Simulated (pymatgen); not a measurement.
# Mn₅Ge₃: powder lines when the lattice is scaled

Mn₅Ge₃ (space group P6₃/mcm, No. 193), with a = 7.200 Å and c = 4.998 Å (computed by DFT). Kinematic patterns for X-rays of 0.6199 Å, computed for this cell and for copies with all axes scaled by +0.5 % and +2.0 %.

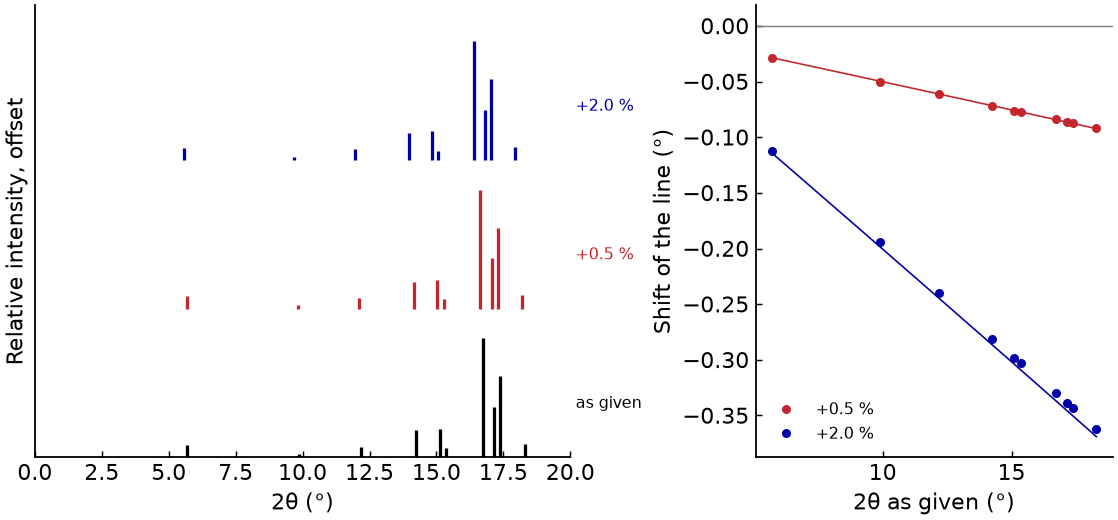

When every axis grows by 2.0 %, (100) at 5.70° moves by −0.11° and (202) at 18.29° by −0.36°. Differentiating Bragg's law gives Δ(2θ) = −2 tan θ · Δd/d (the curves on the right), so the same strain shifts lines at high angles most. That's why lattice constants are best taken from them.

Measured cost of the runs behind these results (pymatgen, X-ray powder pattern, Mn5Ge3): 3 runs, 1.5 s each, on 1 thread of Arm Neoverse V1, shared host.
